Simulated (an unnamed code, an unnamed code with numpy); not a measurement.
# Carriers in La2O3, part 3 of 3

How do electrons and holes move in La2O3? Find the band edges, their curvature and the transport coefficients against doping.

unnamed code; DFT PBEsol, scalar-relativistic, plane waves, PAW; PAW set soft_1.

So far. Step 5 (Bands over the whole zone): The path shows an indirect gap of 3.77 eV (valence top between H and A, conduction bottom at K). The least direct gap is 3.86 eV. Step 8 (Curvature at the band edges): The refined gap is 3.772 eV, 6 meV under the value on the ground-state mesh, which misses an extremum. Spin–orbit coupling is left out, and with these heavy atoms it can move the edges and change the masses.

**9. Boltzmann transport at constant relaxation time (continued)**

Rigid bands, constant relaxation time; rows that the mesh does not resolve are left out; y agrees with x. Transport, by row, the first 40 of 48 rows:

```tsv
T (K)	doping (cm^-3, + holes)	mu - E_VBM (eV)	S x (uV/K)	S z (uV/K)	sigma/tau x (1/(Ω m s))	sigma/tau z (1/(Ω m s))	kappa_e/tau x (W/(m K s))	kappa_e/tau z (W/(m K s))	S² sigma/tau x (W/(m K² s))	S² sigma/tau z (W/(m K² s))	R_H, B along z (cm³/C)	Lorenz number (1e-8 V²/K²)	conductivity mass (m_e)	minority/majority carriers	mean S with tau ~ 1/DOS (uV/K)
300	-1.00e21	3.839	-115.8	-138	9.59e18	2.66e19	5.05e13	1.44e14	1.29e11	5.06e11	-0.00326	1.79	1.85	2.20e-65	-104.3
300	-3.00e20	3.79	-203.1	-231.9	3.29e18	7.99e18	1.61e13	4.23e13	1.35e11	4.30e11	-0.015	1.7	1.74	4.70e-64	-166.8
300	-1.00e20	3.757	-290.4	-322.3	1.15e18	2.65e18	5.55e12	1.41e13	9.73e10	2.76e11	-0.0491	1.69	1.7	5.20e-63	-240.9
300	-3.00e19	3.724	-390.9	-424.2	3.53e17	7.94e17	1.69e12	4.24e12	5.40e10	1.43e11	-0.169	1.69	1.69	6.30e-62	-335.3
300	-1.00e19	3.695	-484.6	-518.3	1.19e17	2.64e17	5.68e11	1.41e12	2.78e10	7.10e10	-0.51	1.7	1.69	5.80e-61	-427.1
300	-3.00e18	3.663	-588	-621.9	3.56e16	7.93e16	1.71e11	4.25e11	1.23e10	3.07e10	-1.71	1.7	1.68	6.40e-60	-529.8
300	-1.00e18	3.635	-682.5	-716.5	1.19e16	2.64e16	5.70e10	1.42e11	5.54e9	1.36e10	-5.12	1.7	1.68	5.80e-59	-624.2
300	-1.00e17	3.575	-880.9	-914.9	1.19e15	2.64e15	5.70e9	1.42e10	9.23e8	2.21e9	-51.2	1.7	1.68	5.80e-57	-822.4
300	1.00e17	0.2277	934.5	968.9	9.04e14	2.16e15	3.61e9	9.59e9	7.90e8	2.03e9	30.1	1.41	2.13	5.80e-57	916.5
300	1.00e18	0.1681	736.1	770.5	9.04e15	2.16e16	3.61e10	9.59e10	4.90e9	1.28e10	3.01	1.41	2.13	5.80e-59	718.1
300	3.00e18	0.1397	641.4	675.8	2.71e16	6.49e16	1.08e11	2.88e11	1.12e10	2.97e10	1	1.41	2.13	6.50e-60	623.4
300	1.00e19	0.1085	537.7	572.1	9.03e16	2.16e17	3.61e11	9.60e11	2.61e10	7.08e10	0.301	1.41	2.13	5.80e-61	519.8
300	3.00e19	0.0798	443.2	477.5	2.70e17	6.49e17	1.08e12	2.88e12	5.30e10	1.48e11	0.0996	1.42	2.13	6.40e-62	425.5
300	1.00e20	0.0478	340	374.1	8.89e17	2.16e18	3.62e12	9.63e12	1.03e11	3.03e11	0.0293	1.43	2.15	5.50e-63	323
300	3.00e20	0.0169	247	280.3	2.58e18	6.48e18	1.09e13	2.91e13	1.57e11	5.09e11	0.00924	1.46	2.18	5.60e-64	231.5
300	1.00e21	-0.0232	149.3	179.3	7.68e18	2.13e19	3.73e13	9.95e13	1.71e11	6.86e11	0.00224	1.58	2.3	3.60e-65	136
600	-1.00e21	3.809	-174.9	-194.8	8.23e18	2.53e19	7.27e13	2.28e14	2.52e11	9.59e11	-0.00241	1.49	2.03	2.00e-32	-167.9
600	-3.00e20	3.733	-273.8	-296.8	2.65e18	7.68e18	2.19e13	6.68e13	1.98e11	6.76e11	-0.0105	1.42	1.96	2.90e-31	-258.6
600	-1.00e20	3.672	-366.9	-390.9	9.02e17	2.57e18	7.34e12	2.21e13	1.21e11	3.92e11	-0.0337	1.4	1.93	2.80e-30	-348.1
600	-3.00e19	3.608	-470	-494.5	2.73e17	7.70e17	2.21e12	6.62e12	6.03e10	1.88e11	-0.115	1.4	1.93	3.20e-29	-449.8
600	-1.00e19	3.551	-564.5	-589.1	9.11e16	2.57e17	7.36e11	2.21e12	2.90e10	8.91e10	-0.348	1.4	1.93	2.90e-28	-543.9
600	-3.00e18	3.489	-668.2	-692.8	2.74e16	7.71e16	2.21e11	6.61e11	1.22e10	3.70e10	-1.16	1.39	1.92	3.20e-27	-647.5
600	-1.00e18	3.432	-762.8	-787.5	9.12e15	2.57e16	7.36e10	2.20e11	5.31e9	1.59e10	-3.49	1.39	1.92	2.90e-26	-742.1
600	-1.00e17	3.313	-961.3	-985.9	9.12e14	2.57e15	7.36e9	2.20e10	8.43e8	2.50e9	-34.9	1.39	1.92	2.90e-24	-940.5
600	1.00e17	0.5111	1029	1031	6.24e14	1.77e15	6.24e9	1.20e10	6.60e8	1.88e9	40.6	1.35	2.8	2.90e-24	989.5
600	1.00e18	0.392	830.6	832.7	6.24e15	1.77e16	6.24e10	1.20e11	4.30e9	1.23e10	4.06	1.35	2.8	2.90e-26	791
600	3.00e18	0.3352	736	738	1.87e16	5.31e16	1.87e11	3.60e11	1.01e10	2.89e10	1.35	1.35	2.8	3.20e-27	696.4
600	1.00e19	0.2729	632.3	634.3	6.23e16	1.77e17	6.24e11	1.20e12	2.49e10	7.12e10	0.406	1.35	2.8	2.90e-28	592.7
600	3.00e19	0.2159	537.7	539.6	1.87e17	5.31e17	1.87e12	3.60e12	5.40e10	1.55e11	0.136	1.35	2.81	3.20e-29	498
600	1.00e20	0.153	434.5	435.9	6.19e17	1.76e18	6.25e12	1.20e13	1.17e11	3.35e11	0.0408	1.36	2.82	2.90e-30	394.5
600	3.00e20	0.0944	341.4	341.4	1.83e18	5.25e18	1.87e13	3.60e13	2.13e11	6.12e11	0.0138	1.38	2.85	3.10e-31	300.5
600	1.00e21	0.026	243.2	238.3	5.80e18	1.70e19	6.23e13	1.20e14	3.43e11	9.65e11	0.00441	1.42	2.96	2.50e-32	198.9
900	-1.00e21	3.767	-209.3	-224.8	7.27e18	2.38e19	8.42e13	2.71e14	3.19e11	1.20e12	-0.00171	1.27	2.21	3.00e-21	-203.5
900	-3.00e20	3.66	-311.1	-328.6	2.29e18	7.24e18	2.53e13	8.02e13	2.21e11	7.81e11	-0.00734	1.23	2.15	4.00e-20	-302.5
900	-1.00e20	3.571	-405.2	-423.2	7.73e17	2.42e18	8.43e12	2.66e13	1.27e11	4.34e11	-0.0235	1.22	2.13	3.70e-19	-395.4
900	-3.00e19	3.477	-508.7	-527	2.33e17	7.28e17	2.53e12	7.98e12	6.03e10	2.02e11	-0.0802	1.21	2.12	4.20e-18	-498.5
900	-1.00e19	3.391	-603.3	-621.6	7.78e16	2.43e17	8.44e11	2.66e12	2.83e10	9.37e10	-0.242	1.21	2.12	3.80e-17	-593
900	-3.00e18	3.298	-707.1	-725.4	2.34e16	7.28e16	2.53e11	7.98e11	1.17e10	3.83e10	-0.809	1.21	2.12	4.30e-16	-696.7
900	-1.00e18	3.212	-801.7	-820.1	7.79e15	2.43e16	8.44e10	2.66e11	5.00e9	1.63e10	-2.43	1.21	2.12	3.80e-15	-791.3
900	-1.00e17	3.034	-1000	-1018	7.79e14	2.43e15	8.44e9	2.66e10	7.79e8	2.52e9	-24.3	1.21	2.12	3.80e-13	-989.8
```

Mean of the diagonal. Seebeck coefficient against p-type doping:

```tsv
p-type doping (cm^-3)	300 K (μV/K)	600 K (μV/K)	900 K (μV/K)
1.0e17	946	1030	1081
1.0e18	748	831	883
3.0e18	653	737	788
1.0e19	549	633	685
3.0e19	455	538	590
1.0e20	351	435	486
3.0e20	258	341	392
1.0e21	159	242	291
```

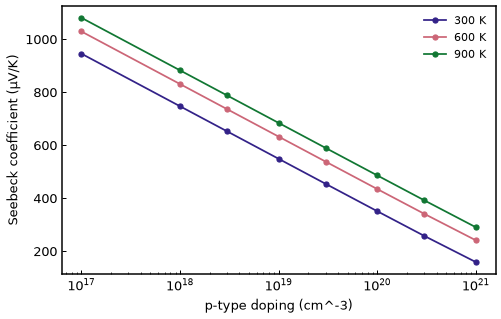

Seebeck coefficient, plotted against p-type doping.

The density of states has structure finer than the step of the table below, so its rows give means over 0.25 eV, whole bins alone (the curve runs from -1.5 to 5.26 eV). Peaks (eV: height): -1.300: 6.45, -0.580: 11.8, -0.340: 12.1, 4.380: 4.82, 4.620: 8.83, 5.220: 14.4.

Table of density of states by energy, zero at the valence-band maximum; means over each step:

```tsv
energy (eV)	density of states (states/eV/cell)
-1.25	5.84
-1.00	4.32
-0.75	5.55
-0.50	9.74
-0.25	9.01
0.00	1.75
0.25	0
0.50	0
0.75	0
1.00	0
1.25	0
1.50	0
1.75	0
2.00	0
2.25	0
2.50	0
2.75	0
3.00	0
3.25	0
3.50	0
3.75	0.559
4.00	2.39
4.25	3.07
4.50	4.57
4.75	6.66
5.00	7.81
```

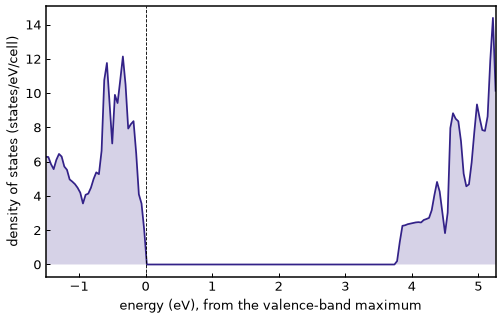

Density of states against energy.

Settings: bands on 12×12×8 points, 755 star functions (5 a point), sums on 72×72×40; no shift of the gap.

The thermal density-of-states mass of electrons, 4.0 mₑ, differs from 2.1 mₑ from the curvature and the valley count: further valleys within a few kT add their states.

**10. Outcome**

| Property | Result |
| --- | --- |
| gap | 3.772 eV, indirect |
| valence-band maximum | k = (0.25, 0.25, -0.5) |
| conduction-band minimum | K |
| electron masses (mₑ) | 1.32, 1.35, 1.35 |
| electron valleys | 2 |
| hole masses (mₑ) | 1.08, 1.3, 4.12 |
| hole valleys | 6 |
| Seebeck coefficient at 300 K, n-type 1e19 cm⁻³ (x, y, z) | -485, -485, -518 µV/K |
| Seebeck coefficient at 300 K, p-type 1e19 cm⁻³ (x, y, z) | 538, 538, 572 µV/K |

In words: La2O3 has an indirect gap of 3.77 eV at this level, from k = (0.25, 0.25, -0.5) to K, with conductivity masses of 1.3 mₑ (from the curvature) for electrons and 1.6 mₑ for holes. The thermal electron mass at 300 K is 1.7 mₑ, far from the curvature value, so the band is not a simple parabola over kT or further valleys take part. The conduction valley is nearly isotropic. A second conduction valley lies only 0.019 eV higher, about kT at 300 K or less and within the error of the functional, so it shares the electrons and the place of the minimum is not settled. At 1e20 cm⁻³ and 300 K the power factor over τ is about equal for electrons and holes. Between 1e17 and 1e18 cm⁻³ the Seebeck coefficient of holes falls by 198 µV/K, the (k/e) ln 10 = 198 µV/K a decade of a non-degenerate gas. At 300 K and 1e18 cm⁻³ the holes give a Lorenz number of 1.41e-8 V²/K², against 1.86e-8 for one parabolic band: bands that are flat along one direction or narrow against kT pull it down (1.49e-8 in two dimensions). The order of the valleys is fragile: by their volume potentials in PBEsol the M valley drops below the K valley at a volume change of about -3.0 %. Semilocal functionals usually give gaps that are too small, and light masses that are too light along with them. Spin–orbit coupling is left out, which can shift and split bands of the heavier elements. The PAW files were made for PBE, whichever functional acts on the valence electrons.

Wall times in the study that this comes from, which may hold more runs than are used here (unnamed code, PBEsol, La2O3, 5 atoms, k-mesh 6×6×4, cutoff 600 eV), all on 4 threads of Arm Neoverse V2, shared host:

| run | dense mesh | runs | wall time |
| --- | --- | --- | --- |
| SCF | – | 1 | 2.2 s |
| cell relaxation | – | 2 | 7.2 to 13 s each |
| SCF, dense-mesh levels and bands, from a saved state | 12×12×8 | 1 | 7.8 s |
| SCF and states at listed k-points, from a saved state | – | 3 | 2.2 to 12 s each |

Each time is that of one step. Some steps read the files of earlier runs, which need not all be listed here.

[Launcher and loader lines and one remark on files are left out of these logs.]

[Logs are printed without paths, hosts, clocks, repeated set-up lines and the standing remarks that a program may print on its own settings, such as how far it seeks lower states.]

[Hosts, paths, dates, database ids (printed as entryN), source tags and the programs' standing remarks are cut or masked in the printed files.]
